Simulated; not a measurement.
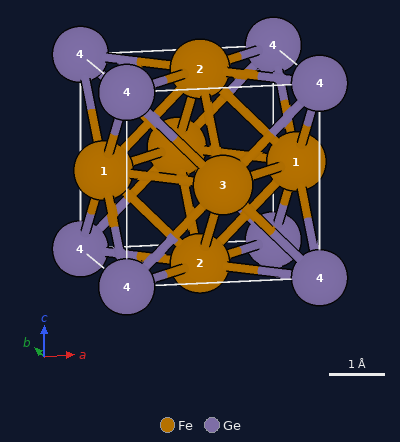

**Figure 1.** The structure as given in the input (ball-and-stick view of the cell of the calculation, seen slightly off an axis; atoms are numbered from 1 in the order of the input).

Run report: Fe3Ge, single-point calculation

- system: Fe3Ge (4 atoms in the cell)
- method: DFT, PBE, PAW with the program's default frozen-core files, scalar-relativistic, spin-polarised

The structure derives from a Materials Project entry. It belongs to a series of runs on one base structure; here: collinear moments, PAW files. Figures and captions count atoms from 1; the log counts them from 0 in places.

Input file
```yaml
crystal:
  lattice:
    - [3.66050052, 0.0, 0.0]
    - [0.0, 3.66050052, 0.0]
    - [0.0, 0.0, 3.66050052]
  atoms:
    - { symbol: Fe, position: [0.0, 0.5, 0.5], spin: 3.0 }
    - { symbol: Fe, position: [0.5, 0.5, 0.0], spin: 3.0 }
    - { symbol: Fe, position: [0.5, 0.0, 0.5], spin: 3.0 }
    - { symbol: Ge, position: [0.0, 0.0, 0.0] }
magnetization:
  spin_polarized: true
kpoints:
  mp_grid: { grid: [8, 8, 8] }
scf:
  occupations: { method: fermi_dirac, width: 0.03 }
  lower_state_search: "off"
hamiltonian:
  xc: pbe
  pseudopotentials: { kind: paw }
output:
  forces: true
  stress: true
  eigenvalues: true
  write_density: true
  write_potential: true
  elf: true
  volumetric_format: npy
```

Launch command:
```bash
dft run input.yaml --threads 2 --pin off --max-ram 4096MiB --backend cpu --events-out ev --progress --plain --runs-dir out
```

What the program printed
```
Engine: dft, aarch64-unknown-linux-gnu
Pseudopotentials: kind: paw
Pseudopotential: Fe, paw, valence charge 16, recommended cutoff 420 eV (normal), Fe.paw
Pseudopotential: Ge, paw, valence charge 14, recommended cutoff 420 eV (normal), Ge.paw
Functional definition: PBE
  parameter kappa = 0.804
  parameter beta = 0.06672455060314922
  exchange = pbe_x(kappa = kappa, mu = beta*pi^2/3)
  correlation = pbe_c(beta = beta)
Crystal: 4 atoms, lattice volume = 49.048 Å³
Basis set: ecut = 420 eV, 949 PW (Γ), exchange–correlation on 50×50×50 points (8 copies of the dense FFT grid, shifted against one another)
Bands: 43, of which v1, the nominal top of the filled ones, is band 31 counted from 1 (30 counted from 0)
Symmetry: 48 space group operations
Space group: Pm-3m (ITA 221), of the structure as read, at distance tolerance 3.7e-5 Å
Magnetic group: BNS 221.92 (UNI 1594), of the structure as read, at distance tolerance 3.7e-5 Å
k-points: 35 of 512
Non-local potential: Fe, projectors of the file, l = 0: 3, l = 1: 2, l = 2: 3, l = 3: 1
Non-local potential: Ge, projectors of the file, l = 0: 2, l = 1: 2, l = 2: 3, l = 3: 1
PAW form: soft (Blöchl's): semilocal exchange-correlation on the pseudo side does not see the compensation charge
PAW one-centre angular grid: Fe, 590 points (default); XC on 64 Gauss nodes
PAW one-centre angular grid: Ge, 590 points (default); XC on 64 Gauss nodes
Initial density: superposition of atomic densities (chi_scale 0.1, normalization cell)
Starting moments: Σ|m| = 9 μB on 3 of 4 sites
Initial wavefunctions: pseudopotential atomic-orbital guess
Functional: x = pbe(κ = 0.804, μ = 0.2195149727645171), c = pbe(β = 0.06672455060314922)
iter 1 solved again at ethr=1.75e-3 eV; its pass at ethr=3.10e-3 eV (dr2=1.08e0 eV) is discarded
SCF iter   1: F=—  HF=-17736.821086 eV  |F-HF|=—  |Δ(HF+E_count)|=         —  Δρ=4.18e-2 (↑3.39e-2 ↓4.18e-2)  dr2=1.08e0  dr2_m=4.54e-1  M=7.091 μB ∫|m|=7.463 μB  β_m=0.30  ethr=1.75e-3  ⟨swp⟩=1.0  Hψ=13693  notcnv=0
Mixer restart at iter 1: flushing history
preconditioner: auto → Kerker (q_TF=auto, 2.837 Å⁻¹)  [metal: Δε(μ)=0.016 eV  Ē_g=13.737 eV  σ=0.030 eV  W_gap=0.13  n_scr=18 (ndim 8)  ℏωp=32.7 eV  f_vac=0.000  D(μ)=2.22/eV (n_scr^D=18)]
spin=Collinear: Kerker preconditioning applied to the charge; magnetization (m = ρ↑ − ρ↓) channel mixes plain (no charge-response kernel on spin).
spin-set hold released at iteration 1 (the charge has settled, or the pull on large starting moments outlasts its swing): the magnetisation degrees of freedom join the quasi-Newton model from the next iteration; the mixer history was flushed
SCF iter   2: F=—  HF=-17736.800472 eV  |F-HF|=—  |Δ(HF+E_count)|=   2.06e-2  Δρ=3.08e-2 (↑2.98e-2 ↓3.08e-2)  dr2=6.42e-1  dr2_m=2.75e-1  M=6.997 μB ∫|m|=7.407 μB  β_m=0.65  ethr=1.74e-3  ⟨swp⟩=2.0  Hψ=3792  notcnv=0
SCF iter   3: F=—  HF=-17736.877480 eV  |F-HF|=—  |Δ(HF+E_count)|=   7.70e-2  Δρ=2.03e-2 (↑9.47e-3 ↓2.03e-2)  dr2=3.61e-1  dr2_m=2.16e-2  M=6.579 μB ∫|m|=7.133 μB  β_m=0.54  ethr=1.04e-3  ⟨swp⟩=2.8  Hψ=5442  notcnv=0  defer=16
SCF iter   4: F=—  HF=-17736.806062 eV  |F-HF|=—  |Δ(HF+E_count)|=   7.14e-2  Δρ=4.44e-3 (↑3.32e-3 ↓4.44e-3)  dr2=8.32e-3  dr2_m=4.40e-3  M=6.531 μB ∫|m|=7.084 μB  β_m=0.68  ethr=5.83e-4  ⟨swp⟩=2.8  Hψ=5029  notcnv=0  defer=242
SCF iter   5: F=—  HF=-17736.804727 eV  |F-HF|=—  |Δ(HF+E_count)|=   1.33e-3  Δρ=2.25e-3 (↑1.39e-3 ↓2.25e-3)  dr2=3.25e-3  dr2_m=3.48e-4  M=6.519 μB ∫|m|=7.058 μB  β_m=0.70  ethr=1.34e-5  ⟨swp⟩=2.0  Hψ=4833  notcnv=0  defer=242
SCF iter   6: F=—  HF=-17736.804275 eV  |F-HF|=—  |Δ(HF+E_count)|=   4.52e-4  Δρ=3.49e-4 (↑3.49e-4 ↓3.11e-4)  dr2=8.51e-5  dr2_m=1.91e-5  M=6.522 μB ∫|m|=7.047 μB  β_m=0.85  ethr=5.24e-6  ⟨swp⟩=2.0  Hψ=4673  notcnv=0  defer=242
SCF iter   7: F=—  HF=-17736.804336 eV  |F-HF|=—  |Δ(HF+E_count)|=   6.17e-5  Δρ=2.11e-4 (↑2.11e-4 ↓2.02e-4)  dr2=5.27e-5  dr2_m=2.29e-6  M=6.522 μB ∫|m|=7.046 μB  β_m=0.92  ethr=1.37e-7  ⟨swp⟩=2.0  Hψ=3580  notcnv=0  defer=242
SCF iter   8: F=—  HF=-17736.804331 eV  |F-HF|=—  |Δ(HF+E_count)|=   5.44e-6  Δρ=1.88e-5 (↑1.88e-5 ↓1.69e-5)  dr2=7.75e-7  dr2_m=6.51e-9  M=6.522 μB ∫|m|=7.046 μB  β_m=0.92  ethr=8.49e-8  ⟨swp⟩=2.3  Hψ=3687  notcnv=0  defer=242
SCF iter   9: F=—  HF=-17736.804331 eV  |F-HF|=—  |Δ(HF+E_count)|=   3.01e-7  Δρ=3.03e-5 (↑3.03e-5 ↓2.20e-5)  dr2=1.00e-6  dr2_m=1.20e-8  M=6.522 μB ∫|m|=7.046 μB  β_m=0.96  ethr=1.25e-9  ⟨swp⟩=2.0  Hψ=4949  notcnv=0  defer=242
SCF iter  10: F=-17736.804331 eV  HF=-17736.804331 eV  |F-HF|=7.17e-10  |Δ(HF+E_count)|=   1.69e-7  Δρ=4.72e-6 (↑1.90e-6 ↓4.72e-6)  dr2=9.80e-9  dr2_m=1.74e-9  M=6.522 μB ∫|m|=7.046 μB  ethr=1.61e-10  ⟨swp⟩=10.5  Hψ=19670  notcnv=0
SCF 1 converged in 10 iterations: F = -17736.804331 eV  dr2 = 9.80e-9
  greatest PAW one-centre occupation: 1.002 electrons in one spin orbital (limit 2), on the Fe atom at site 0 (counted from 0), in its partial waves of l = 1
```

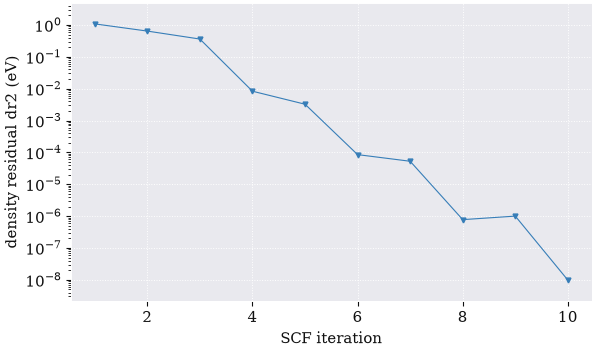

**Figure 2.** Convergence of the self-consistent field: density residual dr2 against the SCF iteration. The residual falls almost steadily, with no more than small rises.

```
SCF converged after 10 iterations
Magnetization: 6.5224 μB (34.2612 up, 27.7388 down)
Absolute magnetization: 7.0482 μB (∫|ρ↑−ρ↓|, with the PAW one-centre terms)
Spin contamination: 0.1254 ħ² per cell (⟨S²⟩ above its minimum at these occupations)
Per-site moments (μB) at R_I (Å): [(2.244227420189739, 1.0677004553444145), (2.244227420189737, 1.0677004553444145), (2.2442274201897376, 1.0677004553444145), (-0.12167806639333559, 1.0677004553444145)]
Free energy (F): -17736.804331 eV
Harris-Foulkes:  -17736.804331 eV  (|F-HF|=7.17e-10)
Internal energy: -17736.797882 eV  (E = F + TS)
E sigma→0 (E₀):  -17736.801106 eV
Entropy (-TS):   -0.006449 eV (-1.612 meV/atom)
Fermi energy:    17.861533 eV
--- Per-component energies (eV) ---
  E_band       = -714.305722
  E_kinetic    = 1164.108875
  E_local      = -8275.792207  (includes V_loc(G=0)·N_el)
  E_nonlocal   = 1079.559569
  E_hartree    = 3527.034640
  E_xc         = -429.403786
  E_vxc        = -520.395593  (∫ρ·V_xc dr)
  E_paw        = -6122.757327  (= ΣΔE_a)
  E_vpaw       = -1215.865539  (= ΣTr[D̂ρ^β])
  E_aug_tail   = 0.002712  (compensation charges beyond the density's cutoff)
  E_ewald      = -8679.550360
  E_smearing   = -0.006449  (= −TS)
  E_closure    = -0.000000  (closes the sum)
  Σ components = -17736.804331   (vs F -17736.804331, Δ=0.00e0)
--- Forces (eV/Å), atoms counted from 1 ---
  atom   1  Fe     0.00000000     0.00000000     0.00000000
  atom   2  Fe     0.00000000     0.00000000     0.00000000
  atom   3  Fe     0.00000000    -0.00000000    -0.00000000
  atom   4  Ge    -0.00000000     0.00000000     0.00000000
  max |Σ_I F_I| component: 1.08e-28 eV/Å
--- Stress (GPa, compression-positive) ---
       -2.985581      -0.000000       0.000000
        0.000000      -2.985581       0.000000
        0.000000       0.000000      -2.985581
  P = ⅓ Tr σ = -2.9856 GPa (-29.856 kbar)
--- Band table (eV; the first three rows and the last of 70) ---
  k-point 0 ↑: bands = ["-70.6027", "-70.5496", "-70.5496", "-36.7368", "-36.7368", "-36.7368", "-36.6226", "-36.6226", "-36.6226", "-36.5177", "-36.5177", "-36.5177", "-6.9794", "-6.9794", "-6.9737", "-6.9737", "-6.9737", "5.6468", "12.2040", "13.5000", "13.5000", "13.8016", "13.8016", "13.8016", "15.6532", "15.6532", "15.6532", "16.3569", "16.3569", "16.6165", "16.6165", "16.6165", "17.1038", "17.4696", "17.4696", "17.4696", "20.7780", "24.3532", "24.3532", "27.2167", "27.2167", "27.2167", "30.3969"]
  k-point 1 ↑: bands = ["-70.6009", "-70.5514", "-70.5496", "-36.7322", "-36.7322", "-36.7296", "-36.6240", "-36.6240", "-36.6230", "-36.5259", "-36.5210", "-36.5210", "-6.9788", "-6.9766", "-6.9735", "-6.9735", "-6.9735", "5.8098", "12.2634", "13.2546", "13.6212", "13.7789", "13.7789", "13.8486", "15.4006", "15.4006", "15.5970", "15.9774", "16.3545", "16.3835", "16.6624", "16.6624", "17.0236", "17.4698", "17.8403", "17.8403", "21.2756", "24.3309", "24.8292", "26.8506", "26.8859", "26.8859", "29.7966"]
  k-point 2 ↑: bands = ["-70.5959", "-70.5563", "-70.5496", "-36.7197", "-36.7197", "-36.7092", "-36.6282", "-36.6282", "-36.6240", "-36.5487", "-36.5292", "-36.5292", "-6.9774", "-6.9732", "-6.9730", "-6.9730", "-6.9701", "6.2743", "11.9771", "12.8617", "13.6914", "13.6914", "13.9555", "13.9765", "15.1587", "15.1587", "15.4469", "15.4532", "16.1236", "16.3323", "16.4517", "16.4517", "16.8043", "17.4703", "18.8335", "18.8335", "21.6783", "24.2682", "25.2677", "25.6421", "25.6421", "27.4834", "28.6972"]
  k-point 34 ↓: bands = ["-67.9743", "-67.9743", "-67.9743", "-34.2419", "-34.2419", "-34.2419", "-34.2141", "-34.0357", "-34.0357", "-34.0357", "-33.9105", "-33.9105", "-7.0050", "-7.0050", "-7.0050", "-6.9775", "-6.9775", "8.6787", "13.9975", "13.9975", "13.9975", "14.4236", "14.4236", "14.4236", "16.9242", "16.9242", "16.9242", "17.2926", "18.2564", "18.2564", "18.2564", "18.5476", "18.5476", "19.3059", "19.3059", "19.3059", "19.8098", "23.1992", "23.1992", "23.1992", "33.3102", "33.3102", "33.3102"]
```

File rho_z.tsv
```
# z_ang	rho[e/angstrom^3]	rho_spin[e/angstrom^3]
# format = dft-planar-average/11
# lattice	3.660500520	0.000000000	0.000000000
# lattice	0.000000000	3.660500520	0.000000000
# lattice	0.000000000	0.000000000	3.660500520
# sites	4
# site	26	0.000000000	1.830250260	1.830250260
# site	26	1.830250260	1.830250260	0.000000000
# site	26	1.830250260	0.000000000	1.830250260
# site	32	0.000000000	0.000000000	0.000000000
0.000000	2.842910e0	2.290679e-1
0.146420	2.432754e0	1.913169e-1
0.292840	1.602790e0	1.185152e-1
0.439260	9.274428e-1	6.230546e-2
0.585680	5.543116e-1	2.935943e-2
0.732100	3.900812e-1	1.247997e-2
0.878520	3.420539e-1	1.082539e-2
1.024940	3.617455e-1	2.136628e-2
1.171360	4.920310e-1	4.935389e-2
1.317780	8.275731e-1	1.059995e-1
1.464200	1.429218e0	2.004204e-1
1.610620	2.209844e0	3.241732e-1
1.757040	2.809543e0	4.215904e-1
1.903460	2.809543e0	4.215904e-1
2.049880	2.209844e0	3.241732e-1
2.196300	1.429218e0	2.004204e-1
2.342720	8.275731e-1	1.059995e-1
2.489140	4.920310e-1	4.935389e-2
2.635560	3.617455e-1	2.136628e-2
2.781980	3.420539e-1	1.082539e-2
2.928400	3.900812e-1	1.247997e-2
3.074820	5.543116e-1	2.935943e-2
3.221240	9.274428e-1	6.230546e-2
3.367660	1.602790e0	1.185152e-1
3.514080	2.432754e0	1.913169e-1
```

File v_z.tsv
```
# z_ang	v_es[eV]	v_tot_up[eV]	v_tot_dn[eV]
# format = dft-planar-average/11
# xc	pbe
# density_cutoff_ev	1680
# datasets	Fe=:simpson_from_first_knot:soft	Ge=:simpson_from_first_knot:soft
# lattice	3.660500520	0.000000000	0.000000000
# lattice	0.000000000	3.660500520	0.000000000
# lattice	0.000000000	0.000000000	3.660500520
# sites	4
# site	26	0.000000000	1.830250260	1.830250260
# site	26	1.830250260	1.830250260	0.000000000
# site	26	1.830250260	0.000000000	1.830250260
# site	32	0.000000000	0.000000000	0.000000000
0.000000	2.771035e0	-1.107267e1	-1.072043e1
0.146420	3.338650e0	-1.034478e1	-1.006757e1
0.292840	4.946728e0	-8.286851e0	-8.171621e0
0.439260	7.308911e0	-5.282414e0	-5.307321e0
0.585680	1.004510e1	-1.855771e0	-1.942805e0
0.732100	1.261602e1	1.263442e0	1.205924e0
0.878520	1.421705e1	3.126321e0	3.184421e0
1.024940	1.387187e1	2.609598e0	2.798489e0
1.171360	1.174550e1	-7.310228e-2	2.375713e-1
1.317780	8.791975e0	-3.766858e0	-3.367253e0
1.464200	5.888864e0	-7.435078e0	-7.011590e0
1.610620	3.695174e0	-1.027730e1	-9.847761e0
1.757040	2.538623e0	-1.181279e1	-1.137253e1
1.903460	2.538623e0	-1.181279e1	-1.137253e1
2.049880	3.695174e0	-1.027730e1	-9.847761e0
2.196300	5.888864e0	-7.435078e0	-7.011590e0
2.342720	8.791975e0	-3.766858e0	-3.367253e0
2.489140	1.174550e1	-7.310228e-2	2.375713e-1
2.635560	1.387187e1	2.609598e0	2.798489e0
2.781980	1.421705e1	3.126321e0	3.184421e0
2.928400	1.261602e1	1.263442e0	1.205924e0
3.074820	1.004510e1	-1.855771e0	-1.942805e0
3.221240	7.308911e0	-5.282414e0	-5.307321e0
3.367660	4.946728e0	-8.286851e0	-8.171621e0
3.514080	3.338650e0	-1.034478e1	-1.006757e1
```

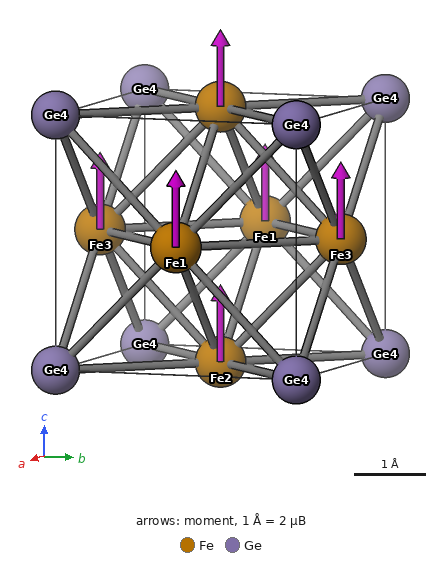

**Figure 3.** Magnetic moments of the sites as pink arrows (ball-and-stick view of the cell of the calculation, seen slightly off an axis; atoms are numbered from 1 in the order of the input); small moments hardly show. The run is collinear, so the axis drawn is arbitrary. Site moments: all 3 Fe atoms (2.24 μB); Ge4 (−0.12 μB). They are counted near the atoms and needn't add up to the moment of the cell.

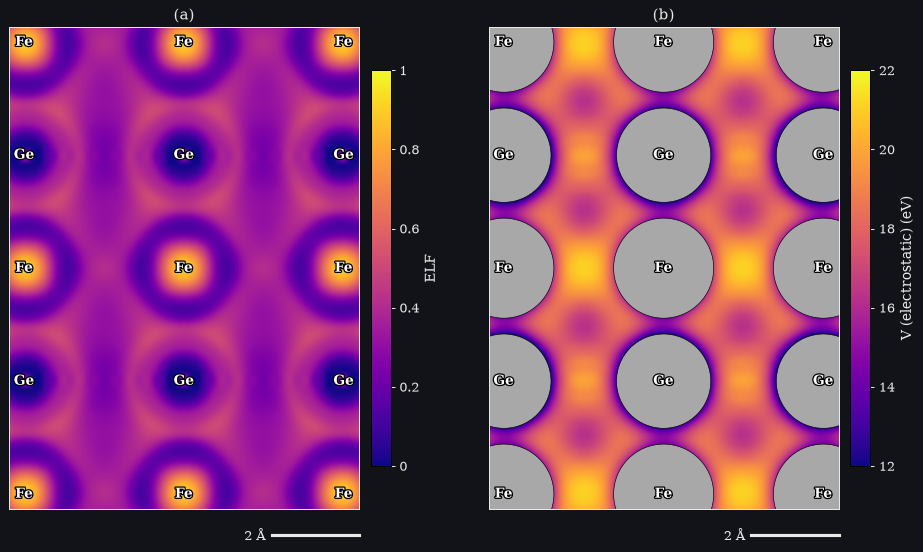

**Figure 4.** (a) electron localisation function; (b) electrostatic potential energy of an electron on the (110) plane of the conventional cell. Grey discs, where drawn, cover atomic cores. The section cuts through Fe and Ge sites. Fe–Ge (2.59 Å): the ELF is about 0.35 at the midpoint, as expected for metallic bonding. The strong features right at Fe lie inside the PAW spheres (semicore, d or f shells) and say nothing about bonding. Outside the cores the potential energy rises away from the atoms and is highest about 1.8 Å from the nearest atoms; outside the discs it spans about 9 eV, and its zero is arbitrary. In a PAW calculation such maps are meaningful between the atoms, not at the nuclei.

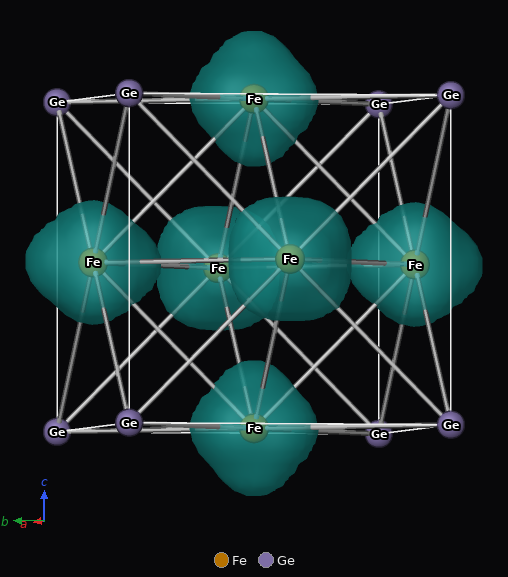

**Figure 5.** Isosurface of the spin density (up minus down) at +0.4 e/Å³ (teal), seen at an oblique angle. Sticks mark near contacts. The outline is the cell set on symmetry axes. The cell of the calculation (4 atoms) carries 6.5 μB net.

Results in brief

- outcome: converged
- space group (tolerance 0.01 Å): Pm-3m (221)
- electrons treated: 62
- free energy: −17736.8043 eV
- Fermi energy: 17.862 eV
- net moment of the cell: 6.52 μB
- integrated absolute moment: 7.05 μB
- pressure: −2.99 GPa
- largest force (length of the vector): under 0.001 eV/Å
- hardware: 2 threads of Arm Neoverse N1, 24 GiB of memory available, shared host
- wall time: 12 s (CPU time 23 s)
- peak memory: 0.4 GiB
